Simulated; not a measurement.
# Dibenzo[a,e]pentalene (C16H10): single points with varied inputs

Aim: run dibenzo[a,e]pentalene (C16H10) under a spread of inputs, and see what each costs and gives.

The runs use an electronic-structure code, Gaussian basis; the settings change from run to run.

5 further runs of the same task are left out: 5 that didn't finish. Runs told in other sessions of the task aren't counted.

## Step 1: The molecule

An earlier PBE-D4/def2-SVP relaxation fixed the geometry.

26 atoms, charge 0, spin multiplicity 1.

Atoms are counted from 1 here; the program's logs count them from 0.

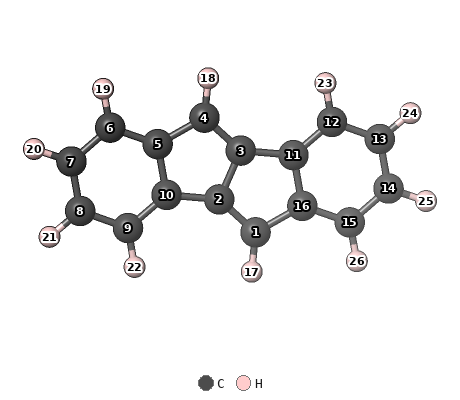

The structure; carbon dark grey, hydrogen pink; atoms are numbered from 1 in the order of the file.

Geometry (Å):

```xyz
26

C    -0.66454   -1.59483    0.33118
C     0.31344   -0.65526    0.11662
C    -0.31345    0.65516   -0.11694
C     0.66455    1.59493   -0.33053
C     1.97369    0.92325   -0.24305
C     3.27021    1.42694   -0.38277
C     4.36402    0.54374   -0.24755
C     4.15748   -0.81693    0.02237
C     2.85091   -1.33655    0.16555
C     1.76342   -0.47288    0.03401
C    -1.76343    0.47282   -0.03424
C    -2.85094    1.33634   -0.16661
C    -4.15750    0.81678   -0.02324
C    -4.36402   -0.54368    0.24780
C    -3.27019   -1.42675    0.38373
C    -1.97367   -0.92314    0.24365
H    -0.53133   -2.66670    0.53496
H     0.53134    2.66693   -0.53360
H     3.43879    2.49409   -0.59469
H     5.38945    0.92845   -0.35542
H     5.02254   -1.48957    0.12414
H     2.69850   -2.40578    0.37731
H    -2.69853    2.40539   -0.37932
H    -5.02257    1.48928   -0.12577
H    -5.38944   -0.92831    0.35592
H    -3.43874   -2.49374    0.59649
```

## Step 2: rPW86-PBE/aug-cc-pVDZ

This run has atoms shaken by 0.15 Å, D3(BJ) dispersion.

Input file in.yaml:

```yaml
crystal:
  periodic: [false, false, false]
  atoms:
    - {symbol: C, position_ang: [-0.653107, -1.726016, 0.203380]}
    - {symbol: C, position_ang: [0.360714, -0.810770, -0.177138]}
    - {symbol: C, position_ang: [-0.327702, 0.725746, -0.170136]}
    - {symbol: C, position_ang: [0.812535, 1.903449, -0.418850]}
    - {symbol: C, position_ang: [2.074068, 0.875408, -0.035953]}
    - {symbol: C, position_ang: [3.440720, 1.478792, -0.384674]}
    - {symbol: C, position_ang: [4.001442, 0.452318, -0.364499]}
    - {symbol: C, position_ang: [3.990881, -0.653893, -0.011048]}
    - {symbol: C, position_ang: [3.080970, -1.238837, 0.322103]}
    - {symbol: C, position_ang: [1.725618, -0.840401, 0.075986]}
    - {symbol: C, position_ang: [-1.936153, 0.456036, 0.045917]}
    - {symbol: C, position_ang: [-2.844852, 1.379418, -0.175809]}
    - {symbol: C, position_ang: [-4.144628, 1.022463, -0.029248]}
    - {symbol: C, position_ang: [-4.572424, -0.386355, 0.403959]}
    - {symbol: C, position_ang: [-3.518267, -1.638730, 0.521196]}
    - {symbol: C, position_ang: [-1.788644, -0.825368, 0.201150]}
    - {symbol: H, position_ang: [-0.389905, -2.687848, 0.490592]}
    - {symbol: H, position_ang: [0.456017, 2.816411, -0.298072]}
    - {symbol: H, position_ang: [3.294161, 2.293222, -0.482994]}
    - {symbol: H, position_ang: [5.159841, 0.925162, -0.310769]}
    - {symbol: H, position_ang: [4.762568, -1.471952, 0.172412]}
    - {symbol: H, position_ang: [2.717929, -2.659153, 0.591336]}
    - {symbol: H, position_ang: [-2.594302, 2.628901, -0.395815]}
    - {symbol: H, position_ang: [-4.998684, 1.397925, -0.028239]}
    - {symbol: H, position_ang: [-5.525435, -0.736542, 0.478448]}
    - {symbol: H, position_ang: [-3.478468, -2.409718, 0.322396]}
basis:
  gaussian: {orbitals: aug-cc-pVDZ}
hamiltonian: {xc: {name: rPW86-PBE}, dispersion: d3bj}
output: {forces: true}
```

On the command line:

```bash
> dft run in.yaml --threads 4 --pin off --events-out ev --progress --plain --max-ram 6963MiB
```

The log of the run, shortened:

```text
Functional definition: rPW86-PBE
  name "rPW86-PBE"
  cite "Murray, Lee & Langreth, J. Chem. Theory Comput. 5, 2754 (2009) doi:10.1021/ct900365q"
  cite "Perdew, Burke & Ernzerhof, Phys. Rev. Lett. 77, 3865 (1996) doi:10.1103/PhysRevLett.77.3865"
  parent pbe
[...]
4252 factors; their error is unknown
[...]
mean field -16764.94057854 eV, -616.1002025766 hartree, gradient 3.6e-5 eV, S^2 0.000000; 2 other end points of the search recorded, 0 dependent functions left out
[...]
reference -16764.94090692 eV, -616.1002146443 hartree; 53, 53 occupied and 405, 405 virtual orbitals, 4252 factors
Total energy: -16765.88816970 eV, -616.1350259092 hartree
Atom 0 at    -0.653107    -1.726016     0.203380 Å, force     1.137099     5.609549    -1.831776 eV/Å
Atom 1 at     0.360714    -0.810770    -0.177138 Å, force    -2.393558     1.105906     2.124535 eV/Å
Atom 2 at    -0.327702     0.725746    -0.170136 Å, force     3.576723     1.813200    -1.531634 eV/Å
Atom 3 at     0.812535     1.903449    -0.418850 Å, force    -1.921460   -13.132328     1.954830 eV/Å
Atom 4 at     2.074068     0.875408    -0.035953 Å, force    -3.327138     2.691327    -2.698744 eV/Å
Atom 5 at     3.440720     1.478792    -0.384674 Å, force   -13.013561    -8.321458     4.064189 eV/Å
Atom 6 at     4.001442     0.452318    -0.364499 Å, force    18.896820     8.617263    -5.539267 eV/Å
[...]
Atom 10 at    -1.936153     0.456036     0.045917 Å, force     8.734213     1.882976    -1.170018 eV/Å
Atom 11 at    -2.844852     1.379418    -0.175809 Å, force    -2.311684     6.387175    -0.848491 eV/Å
Atom 12 at    -4.144628     1.022463    -0.029248 Å, force     3.740827    -8.278825     2.203555 eV/Å
Atom 13 at    -4.572424    -0.386355     0.403959 Å, force     8.101973    -2.557807    -1.105976 eV/Å
Atom 14 at    -3.518267    -1.638730     0.521196 Å, force     0.457770    32.730390     4.344344 eV/Å
Atom 15 at    -1.788644    -0.825368     0.201150 Å, force    -8.074093    -9.218535     2.499309 eV/Å
Atom 16 at    -0.389905    -2.687848     0.490592 Å, force    -0.488888    -2.150023     0.662372 eV/Å
Atom 17 at     0.456017     2.816411    -0.298072 Å, force    -0.999276     4.920304     0.659459 eV/Å
Atom 18 at     3.294161     2.293222    -0.482994 Å, force    -1.382828    19.279352    -2.661862 eV/Å
Atom 19 at     5.159841     0.925162    -0.310769 Å, force    -0.253722    -1.683335    -1.077123 eV/Å
Atom 20 at     4.762568    -1.471952     0.172412 Å, force     1.376144     1.787101    -0.750577 eV/Å
Atom 21 at     2.717929    -2.659153     0.591336 Å, force     2.313964     3.025486    -0.392446 eV/Å
Atom 22 at    -2.594302     2.628901    -0.395815 Å, force    -0.400974    -3.752108     0.500063 eV/Å
Atom 23 at    -4.998684     1.397925    -0.028239 Å, force    -7.365770     5.440623    -0.646149 eV/Å
Atom 24 at    -5.525435    -0.736542     0.478448 Å, force    -3.362343    -0.323895     0.252389 eV/Å
Atom 25 at    -3.478468    -2.409718     0.322396 Å, force     0.314773   -25.462574    -5.760691 eV/Å
Dipole moment:    -0.266177     0.090476     0.001645 e Å
```

It took 79 s on 4 threads of Arm Neoverse V1, shared host; peak memory 1.9 GiB.

Largest force 33.021 eV/Å, dipole 1.35 D.

## Step 3: HF/def2-mTZVP

Options: atoms shaken by 0.15 Å, density fitting with def2-universal-jkfit.

Input file in.yaml:

```yaml
crystal:
  periodic: [false, false, false]
  atoms:
    - {symbol: C, position_ang: [-0.761632, -1.504019, 0.274930]}
    - {symbol: C, position_ang: [-0.045263, -0.778402, -0.030421]}
    - {symbol: C, position_ang: [-0.416871, 0.542248, 0.019424]}
    - {symbol: C, position_ang: [0.629659, 1.733560, -0.490755]}
    - {symbol: C, position_ang: [1.809244, 0.821080, 0.095639]}
    - {symbol: C, position_ang: [3.251853, 1.326618, -0.277475]}
    - {symbol: C, position_ang: [4.323483, 0.735522, -0.137794]}
    - {symbol: C, position_ang: [4.020168, -0.658480, -0.053117]}
    - {symbol: C, position_ang: [2.888038, -0.992796, 0.292220]}
    - {symbol: C, position_ang: [1.668515, -0.550396, -0.286897]}
    - {symbol: C, position_ang: [-1.768147, 0.547344, 0.225677]}
    - {symbol: C, position_ang: [-2.951728, 1.138807, -0.134842]}
    - {symbol: C, position_ang: [-4.124520, 0.847977, 0.020326]}
    - {symbol: C, position_ang: [-4.208371, -0.561648, 0.067009]}
    - {symbol: C, position_ang: [-3.595317, -1.222959, 0.333085]}
    - {symbol: C, position_ang: [-1.797044, -1.063947, 0.158267]}
    - {symbol: H, position_ang: [-0.314688, -2.554278, 0.797894]}
    - {symbol: H, position_ang: [0.487846, 2.695719, -0.606686]}
    - {symbol: H, position_ang: [3.304844, 2.395370, -0.674558]}
    - {symbol: H, position_ang: [5.585490, 0.924207, -0.246080]}
    - {symbol: H, position_ang: [5.227515, -1.526022, 0.185917]}
    - {symbol: H, position_ang: [2.821557, -2.621781, 0.424344]}
    - {symbol: H, position_ang: [-2.485337, 2.403977, -0.522527]}
    - {symbol: H, position_ang: [-5.043375, 1.430153, -0.297831]}
    - {symbol: H, position_ang: [-5.357654, -0.845020, 0.399968]}
    - {symbol: H, position_ang: [-3.326986, -2.440619, 0.569514]}
basis:
  gaussian: {orbitals: def2-mTZVP, fitting: {mean_field: def2-universal-jkfit}}
hamiltonian: {xc: {name: HF}}
scf: {omitted_lower_state_checks: [starts]}
```

Same command.

The log of the run:

```text
Functional definition: HF
  name "HF"
  cite "Fock, Z. Phys. 61, 126 (1930) doi:10.1007/BF01340294"
  parent pbe
  exchange = exact_x
  correlation = 0
these checks for a lower state are left out or cut short: starts
1380 factors; integrals over basis functions are off by at most 7.1e-1 eV
mean field evaluation 1: about -16587.9999 eV, gradient 8.1e1 eV
mean field evaluation 2: about -16591.8099 eV, gradient 7.5e1 eV
mean field evaluation 4: about -16605.7499 eV, gradient 8.4e0 eV
mean field evaluation 8: about -16606.0252 eV, gradient 6.3e-1 eV
mean field -16606.05587655 eV, -610.2612974743 hartree, gradient 5.8e-5 eV, S^2 0.000000; 0 other end points of the search recorded, 0 dependent functions left out
reference -16606.05587655 eV, -610.2612974743 hartree; 53, 53 occupied and 281, 281 virtual orbitals, 1380 factors
Total energy: -16606.05587655 eV, -610.2612974743 hartree
Checks for a lower state left out: starts
```

It took 13 s on 4 threads of Arm Neoverse V1, shared host; peak memory 1.1 GiB.

## Step 4: MP2/6-31G*

Input file in.yaml:

```yaml
crystal:
  periodic: [false, false, false]
  atoms:
    - {symbol: C, position_ang: [-0.664536, -1.594828, 0.331179]}
    - {symbol: C, position_ang: [0.313444, -0.655257, 0.116624]}
    - {symbol: C, position_ang: [-0.313455, 0.655163, -0.116940]}
    - {symbol: C, position_ang: [0.664546, 1.594930, -0.330532]}
    - {symbol: C, position_ang: [1.973687, 0.923248, -0.243050]}
    - {symbol: C, position_ang: [3.270213, 1.426945, -0.382772]}
    - {symbol: C, position_ang: [4.364023, 0.543743, -0.247550]}
    - {symbol: C, position_ang: [4.157477, -0.816932, 0.022371]}
    - {symbol: C, position_ang: [2.850914, -1.336547, 0.165547]}
    - {symbol: C, position_ang: [1.763419, -0.472878, 0.034007]}
    - {symbol: C, position_ang: [-1.763426, 0.472822, -0.034239]}
    - {symbol: C, position_ang: [-2.850935, 1.336343, -0.166613]}
    - {symbol: C, position_ang: [-4.157496, 0.816780, -0.023238]}
    - {symbol: C, position_ang: [-4.364017, -0.543675, 0.247802]}
    - {symbol: C, position_ang: [-3.270188, -1.426753, 0.383733]}
    - {symbol: C, position_ang: [-1.973671, -0.923141, 0.243650]}
    - {symbol: H, position_ang: [-0.531326, -2.666696, 0.534963]}
    - {symbol: H, position_ang: [0.531335, 2.666934, -0.533602]}
    - {symbol: H, position_ang: [3.438788, 2.494094, -0.594692]}
    - {symbol: H, position_ang: [5.389448, 0.928448, -0.355416]}
    - {symbol: H, position_ang: [5.022537, -1.489568, 0.124138]}
    - {symbol: H, position_ang: [2.698502, -2.405782, 0.377313]}
    - {symbol: H, position_ang: [-2.698527, 2.405393, -0.379317]}
    - {symbol: H, position_ang: [-5.022572, 1.489280, -0.125773]}
    - {symbol: H, position_ang: [-5.389443, -0.928306, 0.355924]}
    - {symbol: H, position_ang: [-3.438741, -2.493739, 0.596491]}
basis:
  gaussian: {orbitals: "6-31G*"}
hamiltonian: {xc: {name: HF}}
correlation: {method: mp2}
scf: {omitted_lower_state_checks: [starts]}
```

Launched as before.

The log of the run, shortened:

```text
Functional definition: HF
  name "HF"
  cite "Fock, Z. Phys. 61, 126 (1930) doi:10.1007/BF01340294"
  parent pbe
[...]
2641 factors; integrals over basis functions are off by at most 1.5e-3 eV
[...]
mean field -16644.85387310 eV, -611.6870975494 hartree, gradient 4.8e-6 eV, S^2 0.000000; 0 other end points of the search recorded, 0 dependent functions left out; unrestricted orbitals would lower it
[...]
unrestricted determinant -16645.85930627 eV, -611.7240465368 hartree, S^2 2.1651
16 core orbitals not correlated: weight in the atoms' cores, before any rotation towards them, 1.000 or more for the frozen orbitals, at most 0.000 for the correlated occupied ones
reference -16644.85387310 eV, -611.6870975494 hartree; 37, 37 occupied and 207, 207 virtual orbitals, 2641 factors
second order -55.19677890 eV of doubles, -0.00000000 eV of singles
Total energy: -16700.05065200 eV, -613.7155417602 hartree
Checks for a lower state left out: starts
```

Run time: 33 s. Hardware: 4 threads of Arm Neoverse V1, shared host; peak memory 1.3 GiB.

## Step 5: The runs in one table

```csv
level,charge,multiplicity,geometry,functions,energy (eV),time
rPW86-PBE/aug-cc-pVDZ,0,1,shaken,458,-16765.888,79 s
HF/def2-mTZVP,0,1,shaken,334,-16606.056,13 s
MP2/6-31G*,0,1,relaxed,260,-16700.051,33 s
```

## Step 6: Outcome

```
quantity                        value
    runs                            3
quickest          HF/def2-mTZVP, 13 s
 slowest  rPW86-PBE/aug-cc-pVDZ, 79 s
```

The runs differ in state or geometry as well as level, so their energies can't be set against each other. Run time spans a factor of 6, from HF/def2-mTZVP to rPW86-PBE/aug-cc-pVDZ. The jobs differ in tasks and options as well as level.
